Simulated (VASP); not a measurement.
# Adsorption of I2 on the (1 1 0) face of CaF2

Wanted: the adsorption energy and geometry of I2 on the (1 1 0) face of CaF2. The molecule starts over a bridge site, tilted. The start is a cell from a database of measured crystal structures.

Method: r2SCAN; plane waves and PAW (Ca_pv, F), in the first sound run; inputs show where later runs differ, in VASP 6.6.1.

## Step 1: The structure

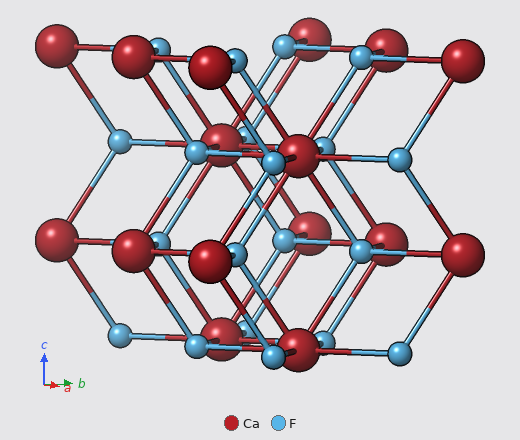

The starting structure, seen from the side, with the c axis up (calcium red, fluorine blue). Some periodic images of atoms are drawn too.

The cell holds 24 atoms: 8 Ca and 16 F. Cell: a = 7.725 Å, b = 5.463 Å, c = 25.665 Å, α = 90.0°, β = 90.0°, γ = 90.0°. It derives from CaF2. the (1 1 0) slab of CaF2, cut from the database cell. Vacuum lies along c.

## Step 2: Relaxing the slab

The free atoms relax, while those held by selective dynamics keep their cut positions.

File INCAR:

```
SYSTEM = CaF2
PREC = Normal
ENCUT = 400
EDIFF = 1E-05
NELM = 120
ISMEAR = 0
SIGMA = 0.05
LREAL = Auto
ALGO = Normal
METAGGA = R2SCAN
LASPH = .TRUE.
NBANDS = 112
LORBIT = 11
LWAVE = .FALSE.
LCHARG = .FALSE.
NCORE = 4
IBRION = 2
NSW = 40
ISIF = 2
EDIFFG = -0.03
POTIM = 0.4
MAXMIX = 40
IDIPOL = 3
LDIPOL = .TRUE.
DIPOL = 0.5 0.5 0.403
```

File POSCAR:

```
CaF2
1.0
    7.7251415845      0.0000000000      0.0000000000
    0.0000000000      5.4625000000      0.0000000000
    0.0000000000      0.0000000000     25.6649561883
Ca F
8 16
Selective dynamics
Direct
    0.2500000000      0.5000000000      0.2902790900  F F F
    0.7500000000      0.5000000000      0.2902790900  F F F
    0.5000000000      0.0000000000      0.3655289900  F F F
    0.0000000000      0.0000000000      0.3655289900  F F F
    0.7500000000      0.5000000000      0.4407788900  T T T
    0.2500000000      0.5000000000      0.4407788900  T T T
    0.0000000000      0.0000000000      0.5160287900  T T T
    0.5000000000      0.0000000000      0.5160287900  T T T
    0.5000000000      0.7500000000      0.2902790900  F F F
    0.0000000000      0.7500000000      0.2902790900  F F F
    0.5000000000      0.2500000000      0.2902790900  F F F
    0.0000000000      0.2500000000      0.2902790900  F F F
    0.7500000000      0.2500000000      0.3655289900  F F F
    0.2500000000      0.2500000000      0.3655289900  F F F
    0.7500000000      0.7500000000      0.3655289900  F F F
    0.2500000000      0.7500000000      0.3655289900  F F F
    0.0000000000      0.7500000000      0.4407788900  T T T
    0.5000000000      0.7500000000      0.4407788900  T T T
    0.0000000000      0.2500000000      0.4407788900  T T T
    0.5000000000      0.2500000000      0.4407788900  T T T
    0.2500000000      0.2500000000      0.5160287900  T T T
    0.7500000000      0.2500000000      0.5160287900  T T T
    0.2500000000      0.7500000000      0.5160287900  T T T
    0.7500000000      0.7500000000      0.5160287900  T T T
```

File KPOINTS:

```
Automatic mesh
0
Gamma
2 3 1
0 0 0
```

Potentials, in the order of the species: Ca_pv and F (PBE family, release 64).

Command:

```console
> mpirun -np 4 vasp_std
```

The log of the run:

```text
[banner, memory and clock lines left out]
running    4 mpi-ranks, on    1 nodes
 distrk:  each k-point on    4 cores,    1 groups
 distr:  one band on    4 cores,    1 groups

 POSCAR found type information on POSCAR CaF
 POSCAR found :  2 types and      24 ions
|                                                                             |
|               ----> ADVICE to this user running VASP <----                  |
|                                                                             |
|     You enforced a specific xc type in the INCAR file but a different       |
|     [... a line on the potential file left out ...]
|     I HOPE YOU KNOW WHAT YOU ARE DOING!                                     |
|                                                                             |

 LDA part: xc-table for (None), standard interpolation
 POSCAR, INCAR and KPOINTS ok, starting setup
 FFT: planning ... GRIDC
 FFT: planning ... GRID_SOFT
 FFT: planning ... GRID
 WAVECAR not read
 entering main loop
       N       E                     dE             d eps       ncg     rms          rms(c)
DAV:   1     0.331785928941E+04    0.33179E+04   -0.55308E+04  1152   0.152E+03
DAV:   2     0.115691964216E+04   -0.21609E+04   -0.20494E+04   976   0.522E+02
DAV:   3    -0.506213997692E+02   -0.12075E+04   -0.11662E+04  1384   0.293E+02
DAV:   4    -0.254262291753E+03   -0.20364E+03   -0.20268E+03  1336   0.153E+02
DAV:   5    -0.259811978753E+03   -0.55497E+01   -0.55406E+01  1352   0.351E+01    0.183E+01
DAV:   6    -0.204676158790E+03    0.55136E+02   -0.20549E+01  1472   0.290E+01    0.725E+00
DAV:   7    -0.203897602318E+03    0.77856E+00   -0.11662E+01  1504   0.152E+01    0.572E+00
DAV:   8    -0.206202129854E+03   -0.23045E+01   -0.21220E+01  1432   0.280E+01    0.107E+01
DAV:   9    -0.203630888046E+03    0.25712E+01   -0.86046E+00  1432   0.142E+01    0.253E+00
DAV:  10    -0.203519715840E+03    0.11117E+00   -0.90221E-01  1400   0.409E+00    0.116E+00
DAV:  11    -0.203426490827E+03    0.93225E-01   -0.60014E-01  1520   0.365E+00    0.110E+00
DAV:  12    -0.203408082987E+03    0.18408E-01   -0.88206E-02  1320   0.176E+00    0.862E-01
DAV:  13    -0.203388060981E+03    0.20022E-01   -0.91117E-02  1440   0.161E+00    0.215E-01
DAV:  14    -0.203395226896E+03   -0.71659E-02   -0.23703E-02  1256   0.637E-01    0.112E-01
DAV:  15    -0.203406601557E+03   -0.11375E-01   -0.11443E-02  1352   0.509E-01    0.202E-01
DAV:  16    -0.203409320771E+03   -0.27192E-02   -0.25527E-03  1432   0.294E-01    0.914E-02
DAV:  17    -0.203416168150E+03   -0.68474E-02   -0.14686E-03  1136   0.167E-01    0.443E-02
DAV:  18    -0.203417187055E+03   -0.10189E-02   -0.10774E-03  1288   0.137E-01    0.387E-02
DAV:  19    -0.203418094477E+03   -0.90742E-03   -0.19899E-04  1256   0.788E-02    0.357E-02
DAV:  20    -0.203418261982E+03   -0.16750E-03   -0.84112E-05  1024   0.497E-02    0.154E-02
DAV:  21    -0.203418426824E+03   -0.16484E-03   -0.53517E-05   928   0.315E-02    0.441E-03
DAV:  22    -0.203418458643E+03   -0.31819E-04   -0.11662E-05   720   0.184E-02    0.382E-03
DAV:  23    -0.203418500408E+03   -0.41765E-04   -0.77734E-06   672   0.188E-02    0.304E-03
DAV:  24    -0.203418502382E+03   -0.19740E-05   -0.34360E-06   728   0.118E-02
   1 F= -.20341850E+03 E0= -.20341850E+03  d E =-.203419E+03
 curvature:   0.00 expect dE= 0.000E+00 dE for cont linesearch  0.000E+00
 trial: gam= 0.00000 g(F)=  0.234E+00 g(S)=  0.000E+00 ort = 0.000E+00 (trialstep = 0.100E+01)
 search vector abs. value=  0.234E+00
 bond charge predicted
       N       E                     dE             d eps       ncg     rms          rms(c)
DAV:   1    -0.203433187034E+03   -0.14687E-01   -0.29247E+01  1224   0.244E+01    0.113E+00
DAV:   2    -0.203605791680E+03   -0.17260E+00   -0.20011E+00  1328   0.557E+00    0.872E-01
DAV:   3    -0.203601450660E+03    0.43410E-02   -0.14081E-01  1368   0.203E+00    0.491E-01
DAV:   4    -0.203602544182E+03   -0.10935E-02   -0.29555E-02  1352   0.826E-01    0.249E-01
DAV:   5    -0.203604088812E+03   -0.15446E-02   -0.54588E-03  1344   0.518E-01    0.190E-01
DAV:   6    -0.203603999862E+03    0.88949E-04   -0.77878E-03  1448   0.565E-01    0.826E-02
DAV:   7    -0.203604574242E+03   -0.57438E-03   -0.32226E-03  1256   0.283E-01    0.108E-01
DAV:   8    -0.203604580985E+03   -0.67423E-05   -0.34232E-04  1368   0.119E-01    0.688E-02
DAV:   9    -0.203604661468E+03   -0.80483E-04   -0.76529E-04  1248   0.185E-01    0.208E-02
DAV:  10    -0.203604750854E+03   -0.89386E-04   -0.30443E-04  1344   0.843E-02    0.299E-02
DAV:  11    -0.203604841294E+03   -0.90440E-04   -0.12880E-04  1064   0.815E-02    0.143E-02
DAV:  12    -0.203604880605E+03   -0.39311E-04   -0.51425E-05  1096   0.407E-02    0.915E-03
DAV:  13    -0.203604950724E+03   -0.70119E-04   -0.33347E-05   840   0.314E-02    0.126E-02
DAV:  14    -0.203604958090E+03   -0.73653E-05   -0.21205E-05   760   0.331E-02
   2 F= -.20360496E+03 E0= -.20360496E+03  d E =-.186456E+00
[...]
3 F= -.20369167E+03 E0= -.20369167E+03  d E =-.273167E+00
[...]
4 F= -.20369312E+03 E0= -.20369312E+03  d E =-.274621E+00
[...]
5 F= -.20372882E+03 E0= -.20372882E+03  d E =-.357011E-01
[...]
6 F= -.20373575E+03 E0= -.20373575E+03  d E =-.426263E-01
[...]
7 F= -.20373583E+03 E0= -.20373583E+03  d E =-.427043E-01
[...]
8 F= -.20373828E+03 E0= -.20373828E+03  d E =-.245260E-02
 trial-energy change:   -0.002453  1 .order   -0.002165   -0.002888   -0.001443
 step:   1.9634(harm=  2.8487)  dis= 0.00600  next Energy=  -203.738569 (dE=-0.274E-02)
 bond charge predicted
       N       E                     dE             d eps       ncg     rms          rms(c)
DAV:   1    -0.203738281245E+03   -0.45121E-05   -0.12473E-01  1192   0.135E+00    0.609E-02
DAV:   2    -0.203738697471E+03   -0.41623E-03   -0.56166E-03  1240   0.330E-01    0.169E-02
DAV:   3    -0.203738760661E+03   -0.63190E-04   -0.33829E-04  1296   0.714E-02    0.374E-03
DAV:   4    -0.203738768489E+03   -0.78285E-05   -0.65786E-06   624   0.187E-02
   9 F= -.20373877E+03 E0= -.20373877E+03  d E =-.294031E-02
 curvature:  -1.04 expect dE=-0.316E-03 dE for cont linesearch -0.172E-03
 trial: gam=-0.16445 g(F)=  0.305E-03 g(S)=  0.000E+00 ort = 0.632E-03 (trialstep = 0.153E+01)
 search vector abs. value=  0.162E-03
 reached required accuracy - stopping structural energy minimisation
```

Run time: 29 min. Hardware: 4 MPI ranks of Intel Xeon Platinum 8488C (Sapphire Rapids), shared host; peak memory 1.1 GiB.

The logs omit lines about the potential files and the build; timing stands in the text.

From OUTCAR (step 2):

```text
ion  position               nearest neighbor table
   1  0.250  0.500  0.290-  14 2.37  16 2.37  11 2.37  12 2.37   9 2.37  10 2.37   6 3.86   4 3.86
                             3 3.86   3 3.86   4 3.86   2 3.86   2 3.86
   2  0.750  0.500  0.290-  13 2.37  15 2.37  11 2.37  12 2.37   9 2.37  10 2.37   5 3.86   4 3.86
                             3 3.86   3 3.86   4 3.86   1 3.86   1 3.86
   3  0.500  0.000  0.366-  18 2.37  20 2.37   9 2.37  11 2.37  15 2.37  16 2.37  13 2.37  14 2.37
                             8 3.86   6 3.86   5 3.86   5 3.86   6 3.86   1 3.86   2 3.86   2 3.86
   4  0.000  0.000  0.366-  17 2.37  19 2.37  10 2.37  12 2.37  15 2.37  16 2.37  13 2.37  14 2.37
                             7 3.86   6 3.86   5 3.86   5 3.86   6 3.86   1 3.86   2 3.86   2 3.86
   5  0.750  0.500  0.441-  13 2.37  15 2.37  22 2.37  24 2.37  19 2.37  20 2.37  17 2.37  18 2.37
                             2 3.86   3 3.86   4 3.86   3 3.86   4 3.86   7 3.86   8 3.86   7 3.86
   6  0.250  0.500  0.441-  14 2.37  16 2.37  21 2.37  23 2.37  19 2.37  20 2.37  17 2.37  18 2.37
                             1 3.86   3 3.86   4 3.86   3 3.86   4 3.86   7 3.86   8 3.86   7 3.86
   7  0.000  0.000  0.516-  17 2.37  19 2.37  21 2.37  22 2.37  23 2.37  24 2.37   4 3.86   5 3.86
                             6 3.86   5 3.86   6 3.86   8 3.86   8 3.86
   8  0.500  0.000  0.516-  18 2.37  20 2.37  21 2.37  22 2.37  23 2.37  24 2.37   3 3.86   5 3.86
                             6 3.86   5 3.86   6 3.86   7 3.86   7 3.86
   9  0.500  0.750  0.290-   3 2.37   2 2.37   1 2.37
  10  0.000  0.750  0.290-   4 2.37   2 2.37   1 2.37
  11  0.500  0.250  0.290-   3 2.37   2 2.37   1 2.37
  12  0.000  0.250  0.290-   4 2.37   2 2.37   1 2.37
  13  0.750  0.250  0.366-   5 2.37   2 2.37   4 2.37   3 2.37
  14  0.250  0.250  0.366-   6 2.37   1 2.37   4 2.37   3 2.37
  15  0.750  0.750  0.366-   5 2.37   2 2.37   4 2.37   3 2.37
  16  0.250  0.750  0.366-   6 2.37   1 2.37   4 2.37   3 2.37
  17  0.000  0.750  0.441-   4 2.37   7 2.37   6 2.37   5 2.37
  18  0.500  0.750  0.441-   3 2.37   8 2.37   6 2.37   5 2.37
  19  0.000  0.250  0.441-   4 2.37   7 2.37   6 2.37   5 2.37
  20  0.500  0.250  0.441-   3 2.37   8 2.37   6 2.37   5 2.37
  21  0.250  0.250  0.516-   6 2.37   7 2.37   8 2.37
  22  0.750  0.250  0.516-   5 2.37   7 2.37   8 2.37
  23  0.250  0.750  0.516-   6 2.37   7 2.37   8 2.37
  24  0.750  0.750  0.516-   5 2.37   7 2.37   8 2.37

  LATTYP: Found a simple orthorhombic cell.
 ALAT       =     5.4625000000
 B/A-ratio  =     1.4142135624
 C/A-ratio  =     4.6983901489

 Subroutine GETGRP returns: Found  8 space group operations
 (whereof  4 operations were pure point group operations)

The static configuration has the point symmetry C_2v.
 The point group associated with its full space group is D_2h.

 Found      4 irreducible k-points:

   k-points           NKPTS =      4   k-points in BZ     NKDIM =      4   number of bands    NBANDS=    112

   dimension x,y,z NGX =    40 NGY =   28 NGZ =  126
   dimension x,y,z NGXF=    80 NGYF=   56 NGZF=  252

   ENCUT  =  400.0 eV  29.40 Ry    5.42 a.u.  12.60  8.91 41.85*2*pi/ulx,y,z

   NELECT =     176.0000    total number of electrons

 k-points in reciprocal lattice and weights: Automatic mesh
   0.00000000  0.00000000  0.00000000       0.167
   0.50000000  0.00000000  0.00000000       0.167
   0.00000000  0.33333333  0.00000000       0.333
   0.50000000  0.33333333  0.00000000       0.333

 dipolmoment           0.000000      0.000000      0.162548 electrons x Angstroem

 average (electrostatic) potential at core
       1 -55.2784       2 -55.2784       3 -54.1987       4 -54.1987       5 -54.4314
       6 -54.4314       7 -54.8074       8 -54.8074       9 -84.7645      10 -84.7645
      11 -84.7645      12 -84.7645      13 -85.2025      14 -85.2025      15 -85.2025
      16 -85.2025      17 -85.6276      18 -85.6276      19 -85.6276      20 -85.6276
      21 -84.8102      22 -84.8102      23 -84.8102      24 -84.8102

 E-fermi :  -4.6318

 k-point     1 :       0.0000    0.0000    0.0000
  band No.  band energies     occupation
    ...
     84      -5.4851      2.00000
     85      -5.0424      2.00000
     86      -4.9850      2.00000
     87      -4.9499      2.00000
     88      -4.8963      2.00000
     89       0.9500      0.00000
     90       1.5739      0.00000
     91       1.7669      0.00000
     92       2.5677      0.00000
     93       2.7127      0.00000
    ...

 k-point     2 :       0.5000    0.0000    0.0000
  band No.  band energies     occupation
    ...
     84      -5.5139      2.00000
     85      -4.9832      2.00000
     86      -4.9832      2.00000
     87      -4.9328      2.00000
     88      -4.9328      2.00000
     89       1.5478      0.00000
     90       1.5478      0.00000
     91       2.1840      0.00000
     92       2.1840      0.00000
     93       2.3954      0.00000
    ...

 k-point     3 :       0.0000    0.3333    0.0000
  band No.  band energies     occupation
    ...
     84      -5.6288      2.00000
     85      -5.4355      2.00000
     86      -5.4187      2.00000
     87      -5.4131      2.00000
     88      -5.3241      2.00000
     89       1.4448      0.00000
     90       2.0988      0.00000
     91       2.3165      0.00000
     92       2.9410      0.00000
     93       3.0402      0.00000
    ...

  Total      -29.9468846    -19.2365311    -20.7835183      0.0000000      0.0000000      0.0000000
  in kB      -44.3020483    -28.4576423    -30.7461843      0.0000000      0.0000000      0.0000000
  external PRESSURE =     -34.5019583 kB  Pullay stress =       0.0000000 kB

  energy-cutoff  :      400.00
  volume of cell :     1083.02
      direct lattice vectors                 reciprocal lattice vectors
     7.725141585  0.000000000  0.000000000     0.129447466  0.000000000  0.000000000
     0.000000000  5.462500000  0.000000000     0.000000000  0.183066362  0.000000000
     0.000000000  0.000000000 25.664956188     0.000000000  0.000000000  0.038963636

 POSITION                                       TOTAL-FORCE (eV/Angst)
 -----------------------------------------------------------------------------------
      1.93129      2.73125      7.45000         0.000000     -0.000000      1.408397
      5.79386      2.73125      7.45000         0.000000     -0.000000      1.408397
      3.86257      0.00000      9.38129         0.000000     -0.000000     -0.637280
      0.00000      0.00000      9.38129         0.000000     -0.000000     -0.637280
      5.79386      2.73125     11.40361         0.000000     -0.000000     -0.018620
      1.93129      2.73125     11.40361         0.000000     -0.000000     -0.018620
      0.00000      0.00000     13.10675         0.000000     -0.000000     -0.026663
      3.86257      0.00000     13.10675         0.000000     -0.000000     -0.026663
      3.86257      4.09688      7.45000         0.000000     -0.586560     -0.386245
      0.00000      4.09688      7.45000         0.000000     -0.586560     -0.386245
      3.86257      1.36563      7.45000        -0.000000      0.586560     -0.386245
      0.00000      1.36563      7.45000         0.000000      0.586560     -0.386245
      5.79386      1.36563      9.38129        -0.000000      0.146289      0.044020
      1.93129      1.36563      9.38129         0.000000      0.146289      0.044020
      5.79386      4.09688      9.38129         0.000000     -0.146289      0.044020
      1.93129      4.09688      9.38129         0.000000     -0.146289      0.044020
      0.00000      4.09076     11.31500         0.000000     -0.025588      0.006417
      3.86257      4.09076     11.31500         0.000000     -0.025588      0.006417
      0.00000      1.37174     11.31500         0.000000      0.025588      0.006417
      3.86257      1.37174     11.31500         0.000000      0.025588      0.006417
      1.93129      1.29536     13.26631         0.000000      0.003848     -0.027109
      5.79386      1.29536     13.26631         0.000000      0.003848     -0.027109
      1.93129      4.16714     13.26631         0.000000     -0.003848     -0.027109
      5.79386      4.16714     13.26631        -0.000000     -0.003848     -0.027109
 -----------------------------------------------------------------------------------
    total drift:                                0.000000      0.000000     -0.236984

  FREE ENERGIE OF THE ION-ELECTRON SYSTEM (eV)
  ---------------------------------------------------
  free  energy   TOTEN  =      -203.7387684891 eV

  energy  without entropy=     -203.7387684891  energy(sigma->0) =     -203.73876849

 reached required accuracy - stopping structural energy minimisation

 vacuum level on the upper side and lower side of the slab         2.056         1.342

 total charge
# of ion       s       p       d       tot
------------------------------------------
    1        0.181   6.139   0.434   6.754
    2        0.181   6.139   0.434   6.754
    3        0.201   6.176   0.499   6.876
    4        0.201   6.176   0.499   6.876
    5        0.197   6.171   0.486   6.853
    6        0.197   6.171   0.486   6.853
    7        0.206   6.173   0.524   6.903
    8        0.206   6.173   0.524   6.903
    9        1.770   4.410   0.000   6.179
   10        1.770   4.410   0.000   6.179
   11        1.770   4.410   0.000   6.179
   12        1.770   4.410   0.000   6.179
   13        1.771   4.429   0.000   6.200
   14        1.771   4.429   0.000   6.200
   15        1.771   4.429   0.000   6.200
   16        1.771   4.429   0.000   6.200
   17        1.772   4.440   0.000   6.212
   18        1.772   4.440   0.000   6.212
   19        1.772   4.440   0.000   6.212
   20        1.772   4.440   0.000   6.212
   21        1.771   4.416   0.000   6.187
   22        1.771   4.416   0.000   6.187
   23        1.771   4.416   0.000   6.187
   24        1.771   4.416   0.000   6.187
--------------------------------------------------
tot         29.903 120.095   3.886 153.884

[... 1 further part left out ...]
```

The gap is read on the k-mesh alone, so it is an upper bound where the band edges lie off the mesh. The PAW data sets were made with PBE, which is usual practice but a small mismatch for other functionals. The run keeps the 4 symmetry operations of its start, so it cannot find a distortion of lower symmetry.

(Continued in part 2 of 11.)

[Lines on the potential files, build, host, timing and source positions are cut from VASP's logs without a mark.]

[Logs are printed without paths, hosts, clocks, repeated set-up lines and the standing remarks that a program may print on its own settings, such as how far it seeks lower states.]

[Hosts, paths, dates, database ids (printed as entryN), source tags and the programs' standing remarks are cut or masked in the printed files.]

[Runs that stopped without an error message from VASP are left out.]

[In band tables of VASP the shares of atoms and orbitals are scaled to a sum of 1 inside the atoms' spheres.]
